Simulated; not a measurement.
LaIr3B2: geometry relaxation (part 1 of 2)

The run: geometry relaxation of LaIr3B2 (P6/mmm, 6 atoms in the cell). Method and program: DFT PBEsol + D3(BJ), scalar-relativistic, plane waves, PAW, no spin polarisation.

The structure derives from an entry of the Crystallography Open Database.

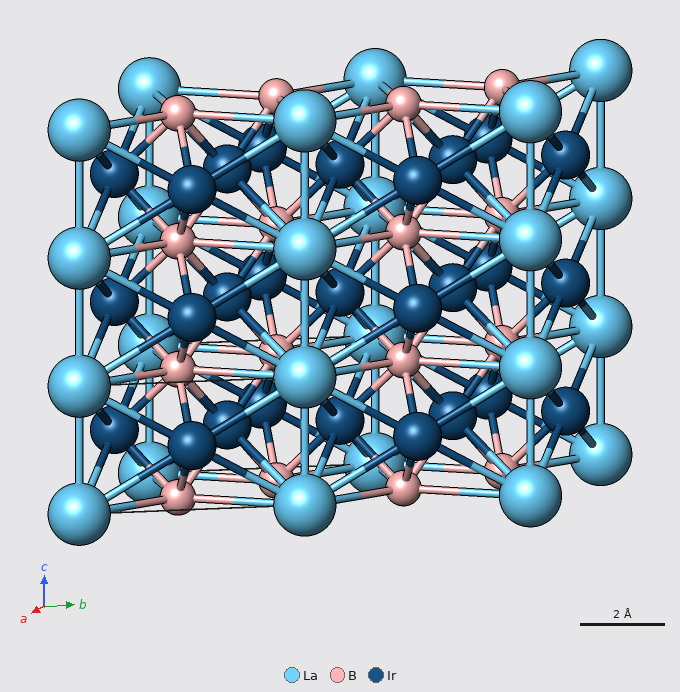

Fig. 1: The input geometry (ball-and-stick view of the cell of the calculation, repeated 1 × 2 × 3, seen slightly off an axis). An atom can appear more than once, as a periodic image.

## Input
```yaml
crystal:
  lattice:
    - [5.5351026912, 0.0, 0.0]
    - [-2.7675513456, 4.7935395431, 0.0]
    - [0.0, 0.0, 3.1248985185]
  atoms:
    - { symbol: La, position: [0.0, 0.0, 0.0] }
    - { symbol: B, position: [0.3333333333, 0.6666666667, 0.0] }
    - { symbol: B, position: [0.6666666667, 0.3333333333, 0.0] }
    - { symbol: Ir, position: [0.5, 0.0, 0.5] }
    - { symbol: Ir, position: [0.5, 0.5, 0.5] }
    - { symbol: Ir, position: [0.0, 0.5, 0.5] }
basis:
  ecutwfc: 420
  ecutrho_ratio: 4
kpoints:
  mp_grid: { grid: [6, 6, 8] }
hamiltonian:
  xc: pbesol
  dispersion: d3bj
scf:
  occupations: { method: gaussian, width: 0.05 }
output:
  forces: true
  stress: true
  eigenvalues: true
relax:
  f_tol: 0.02
  max_steps: 40
  cell: { stress_tol: 0.2, fix: [volume] }
```

Hardware: 8 threads of Arm Neoverse V2, 24 GiB of memory available, shared host.

Launch command:
```bash
dft run input.yaml --threads 8 --pin off --max-ram 12288MiB --backend cpu --events-out ev --progress --plain --runs-dir out
```

## The program's output
```
Engine: dft, aarch64-unknown-linux-gnu
Pseudopotentials: kind: paw
Pseudopotential: La, paw, valence charge 11, recommended cutoff 420 eV (normal), La.paw
Pseudopotential: B, paw, valence charge 3, recommended cutoff 420 eV (normal), B.paw
Pseudopotential: Ir, paw, valence charge 17, recommended cutoff 420 eV (normal), Ir.paw
Functional definition: PBEsol
  exchange = pbesol_x
  correlation = pbesol_c
Crystal: 6 atoms, lattice volume = 82.912 Å³
Basis set: ecut = 420 eV, 1607 PW (Γ), exchange–correlation on 80×80×48 points (8 copies of the dense FFT grid, shifted against one another)
Bands: 41, of which v1, the nominal top of the filled ones, is band 34 counted from 1 (33 counted from 0)
Symmetry: 24 space group operations
Space group: P6/mmm (ITA 191), of the structure as read, at distance tolerance 4.4e-5 Å
k-points: 35 of 288
Non-local potential: La, projectors of the file, l = 0: 3, l = 1: 2, l = 2: 2, l = 3: 3
Non-local potential: B, projectors of the file, l = 0: 2, l = 1: 2, l = 2: 1
Non-local potential: Ir, projectors of the file, l = 0: 3, l = 1: 2, l = 2: 2, l = 3: 1
PAW form: soft (Blöchl's): semilocal exchange-correlation on the pseudo side does not see the compensation charge
PAW frozen core: La, regenerated for the run's functional, and the local potential with it (the file was generated under x = pbe(κ = 0.804, μ = 0.2195149727645171), c = pbe(β = 0.06672455060314922))
PAW frozen core: B, regenerated for the run's functional, and the local potential with it (the file was generated under x = pbe(κ = 0.804, μ = 0.2195149727645171), c = pbe(β = 0.06672455060314922))
PAW frozen core: Ir, regenerated for the run's functional, and the local potential with it (the file was generated under x = pbe(κ = 0.804, μ = 0.2195149727645171), c = pbe(β = 0.06672455060314922))
PAW one-centre angular grid: La, 590 points (default); XC on 64 Gauss nodes
PAW one-centre angular grid: B, 110 points (default); XC on 64 Gauss nodes
PAW one-centre angular grid: Ir, 590 points (default); XC on 64 Gauss nodes
Initial density: superposition of atomic densities (neutral atoms: chi_scale 0, normalization atom), corrected by the library's trained network
Initial wavefunctions: pseudopotential atomic-orbital guess
Functional: x = pbesol(κ = 0.804, μ = 0.12345679012345678), c = pbesol(β = 0.046)
SCF iter   1: F=—  HF=-41870.703343 eV  |F-HF|=—  |Δ(HF+E_count)|=         —  Δρ=5.97e-3  dr2=4.24e-2  ethr=1.77e-3  ⟨swp⟩=4.8  Hψ=4949  notcnv=0  defer=2
preconditioner: auto → Kerker (q_TF=auto, 2.640 Å⁻¹)  [metal: Δε(μ)=0.003 eV  Ē_g=7.808 eV  σ=0.050 eV  W_gap=0.03  n_scr=32 (ndim 8)  ℏωp=26.4 eV  f_vac=0.000  D(μ)=3.16/eV (n_scr^D=32)]
SCF iter   2: F=—  HF=-41870.697541 eV  |F-HF|=—  |Δ(HF+E_count)|=   5.80e-3  Δρ=2.86e-3  dr2=9.36e-3  ethr=6.24e-5  ⟨swp⟩=2.3  Hψ=3061  notcnv=0  defer=54
SCF iter   3: F=—  HF=-41870.696066 eV  |F-HF|=—  |Δ(HF+E_count)|=   1.47e-3  Δρ=4.70e-4  dr2=2.31e-4  ethr=1.38e-5  ⟨swp⟩=2.1  Hψ=2092  notcnv=0  defer=54
SCF iter   4: F=—  HF=-41870.696011 eV  |F-HF|=—  |Δ(HF+E_count)|=   5.45e-5  Δρ=9.93e-5  dr2=1.04e-5  ethr=3.40e-7  ⟨swp⟩=2.0  Hψ=2496  notcnv=0  defer=54
SCF iter   5: F=—  HF=-41870.696004 eV  |F-HF|=—  |Δ(HF+E_count)|=   7.36e-6  Δρ=2.45e-5  dr2=6.71e-7  ethr=1.53e-8  ⟨swp⟩=2.1  Hψ=2175  notcnv=0  defer=54
SCF iter   6: F=-41870.696004 eV  HF=-41870.696004 eV  |F-HF|=1.15e-8  |Δ(HF+E_count)|=   1.71e-7  Δρ=4.92e-6  dr2=2.42e-8  ethr=1.47e-10  ⟨swp⟩=10.0  Hψ=6597  notcnv=0
SCF 1 converged in 6 iterations: F = -41870.696004 eV  dr2 = 2.42e-8
  greatest PAW one-centre occupation: 1.000 electrons in one spin orbital (limit 2), on the Ir atom at site 4 (counted from 0), in its partial waves of l = 0
relax step   1: F+E_penalty+E_count = -41870.69600371 eV  Δ(F+E_penalty+E_count) = +0.000e0 eV  max|allowed force component| = 5.397e-17 eV/Å  Δτ_max = 0.0000 Å  P = -9.075 GPa  Ω = 82.912 Å³  fix = [volume]  reactions: volume -9.075 GPa  (6 SCF iters, dr2 threshold 1.00e-7 eV, accepted)
Basis set: ecut = 420 eV, 1601 PW (Γ), exchange–correlation on 80×80×48 points (8 copies of the dense FFT grid, shifted against one another)
Initial density: handed on by an earlier stage of this run
Initial wavefunctions: those handed on with the density
iter 1 solved again at ethr=9.96e-7 eV; its pass at ethr=3.10e-3 eV (dr2=6.77e-4 eV) is discarded
SCF iter   1: F=—  HF=-41870.696633 eV  |F-HF|=—  |Δ(HF+E_count)|=         —  Δρ=6.83e-4  dr2=5.72e-4  ethr=9.96e-7  ⟨swp⟩=2.4  Hψ=7015  notcnv=0
preconditioner: auto → Kerker (q_TF=auto, 2.640 Å⁻¹)  [metal: Δε(μ)=0.042 eV  Ē_g=7.858 eV  σ=0.050 eV  W_gap=0.43  n_scr=32 (ndim 8)  ℏωp=26.4 eV  f_vac=0.000  D(μ)=2.96/eV (n_scr^D=26)]
SCF iter   2: F=—  HF=-41870.696563 eV  |F-HF|=—  |Δ(HF+E_count)|=   7.00e-5  Δρ=3.05e-4  dr2=1.23e-4  ethr=8.41e-7  ⟨swp⟩=1.2  Hψ=1446  notcnv=0
SCF iter   3: F=—  HF=-41870.696525 eV  |F-HF|=—  |Δ(HF+E_count)|=   3.85e-5  Δρ=6.81e-5  dr2=8.52e-6  ethr=1.81e-7  ⟨swp⟩=1.9  Hψ=1733  notcnv=0
iter 4 did not close the SCF: its close was put off for the readings that it lacked (scf_convergence_deferred on its scf_iter line)
SCF iter   4: F=-41870.696522 eV  HF=-41870.696522 eV  |F-HF|=1.50e-7  |Δ(HF+E_count)|=   2.62e-6  Δρ=2.00e-5  dr2=3.26e-7  ethr=1.25e-8  ⟨swp⟩=2.0  Hψ=2361  notcnv=0
iter 5 did not close the SCF: its close was put off for the readings that it lacked (scf_convergence_deferred on its scf_iter line)
SCF iter   5: F=-41870.696522 eV  HF=-41870.696522 eV  |F-HF|=7.28e-10  |Δ(HF+E_count)|=   5.83e-8  Δρ=3.68e-6  dr2=7.96e-9  ethr=4.79e-10  ⟨swp⟩=2.0  Hψ=2376  notcnv=0
SCF iter   6: F=-41870.696522 eV  HF=-41870.696522 eV  |F-HF|=1.38e-10  |Δ(HF+E_count)|=  8.66e-10  Δρ=5.97e-7  dr2=3.87e-10  ethr=1.17e-11  ⟨swp⟩=2.7  Hψ=4537  notcnv=0
SCF 2 converged in 6 iterations: F = -41870.696522 eV  dr2 = 3.87e-10
  greatest PAW one-centre occupation: 1.000 electrons in one spin orbital (limit 2), on the Ir atom at site 5 (counted from 0), in its partial waves of l = 0
relax step   2: F+E_penalty+E_count = -41870.69652194 eV  Δ(F+E_penalty+E_count) = -5.182e-4 eV  max|allowed force component| = 4.271e-16 eV/Å  Δτ_max = 0.0000 Å  P = -8.987 GPa  Ω = 82.912 Å³  energy of the carried Pulay correction = +1.779e-6 eV  fix = [volume]  reactions: volume -8.987 GPa  (6 SCF iters, dr2 threshold 4.25e-7 eV, accepted)
Initial wavefunctions: pseudopotential atomic-orbital guess (no wavefunctions were taken with the density)
iter 1 solved again at ethr=1.80e-7 eV; its pass at ethr=3.10e-3 eV (dr2=1.23e-4 eV) is discarded
SCF iter   1: F=—  HF=-41870.696545 eV  |F-HF|=—  |Δ(HF+E_count)|=         —  Δρ=7.27e-6  dr2=6.71e-9  ethr=1.80e-7  ⟨swp⟩=4.0  Hψ=9044  notcnv=0
eigensolver tolerance schedule: the retry pair's looser diagonalisation over-reported the residual by 18270.30 of it (diagonalisation noise at an unbounded share of the residual, at the tolerance the schedule requests for it); recorded, not acted on — ethr = c·dr2/N_el stays at c = 1.0e-1
preconditioner: auto → Kerker (q_TF=auto, 2.640 Å⁻¹)  [metal: Δε(μ)=0.042 eV  Ē_g=7.854 eV  σ=0.050 eV  W_gap=0.42  n_scr=32 (ndim 8)  ℏωp=26.4 eV  f_vac=0.000  D(μ)=2.91/eV (n_scr^D=26)]
SCF iter   2: F=—  HF=-41870.696528 eV  |F-HF|=—  |Δ(HF+E_count)|=   1.66e-5  Δρ=3.68e-6  dr2=1.54e-9  ethr=9.87e-12  ⟨swp⟩=3.2  Hψ=3657  notcnv=0
iter 3 did not close the SCF: its close was put off for the readings that it lacked (scf_convergence_deferred on its scf_iter line)
SCF iter   3: F=-41870.696528 eV  HF=-41870.696528 eV  |F-HF|=1.46e-11  |Δ(HF+E_count)|=   1.44e-9  Δρ=4.93e-7  dr2=7.69e-11  ethr=2.27e-12  ⟨swp⟩=2.7  Hψ=2581  notcnv=0
iter 4 did not close the SCF: its close was put off for the readings that it lacked (scf_convergence_deferred on its scf_iter line)
SCF iter   4: F=-41870.696528 eV  HF=-41870.696528 eV  |F-HF|=2.18e-11  |Δ(HF+E_count)|=  2.18e-11  Δρ=1.16e-7  dr2=1.12e-11  ethr=1.00e-12  ⟨swp⟩=1.1  Hψ=1438  notcnv=0
iter 5 did not close the SCF: its close was put off for the readings that it lacked (scf_convergence_deferred on its scf_iter line)
SCF iter   5: F=-41870.696528 eV  HF=-41870.696528 eV  |F-HF|=7.28e-12  |Δ(HF+E_count)|=  1.46e-11  Δρ=3.32e-8  dr2=1.41e-12  ethr=1.00e-12  ⟨swp⟩=1.0  Hψ=1435  notcnv=0
iter 6 did not close the SCF: its close was put off for the readings that it lacked (scf_convergence_deferred on its scf_iter line)
SCF iter   6: F=-41870.696528 eV  HF=-41870.696528 eV  |F-HF|=2.18e-11  |Δ(HF+E_count)|=  2.18e-11  Δρ=6.54e-9  dr2=5.97e-14  ethr=1.00e-12  ⟨swp⟩=1.0  Hψ=1436  notcnv=0
SCF iter   7: F=-41870.696528 eV  HF=-41870.696528 eV  |F-HF|=2.91e-11  |Δ(HF+E_count)|=  1.46e-11  Δρ=1.63e-9  dr2=2.44e-15  ethr=1.00e-12  ⟨swp⟩=3.1  Hψ=3598  notcnv=0
SCF 3 converged in 7 iterations: F = -41870.696528 eV  dr2 = 2.44e-15
relax step   3: F+E_penalty+E_count = -41870.69652803 eV  Δ(F+E_penalty+E_count) = -6.090e-6 eV  max|allowed force component| = 3.701e-16 eV/Å  Δτ_max = 0.0000 Å  P = -8.988 GPa  Ω = 82.912 Å³  fix = [volume]  reactions: volume -8.988 GPa  stress off target by 5.29e-2 GPa on what of the cell is left free  SCF on the basis re-selected at this cell (its energy is not comparable with the rows above)  (7 SCF iters)
```

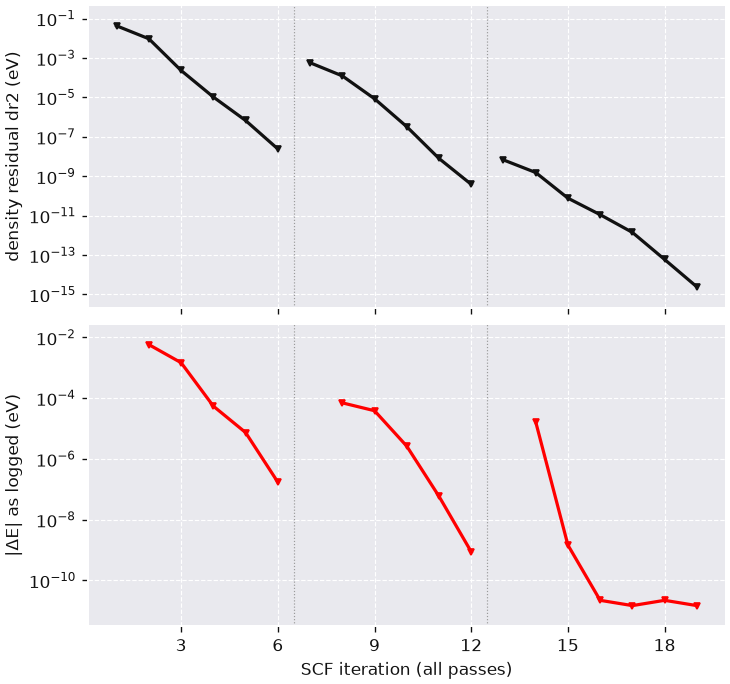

Fig. 2: Convergence of the self-consistent field: density residual dr2 and size of the energy change against the SCF iteration. The dotted lines part the SCF passes of the relaxation: geometry steps, rejected trials and re-solves on a re-selected basis. The passes take 6, 6 and 7 iterations.

The run behind this (6 atoms in its input) took 3.5 s (wall time) on 8 threads of Arm Neoverse V2. The machine was shared, so the time is rough. The program was a development build.
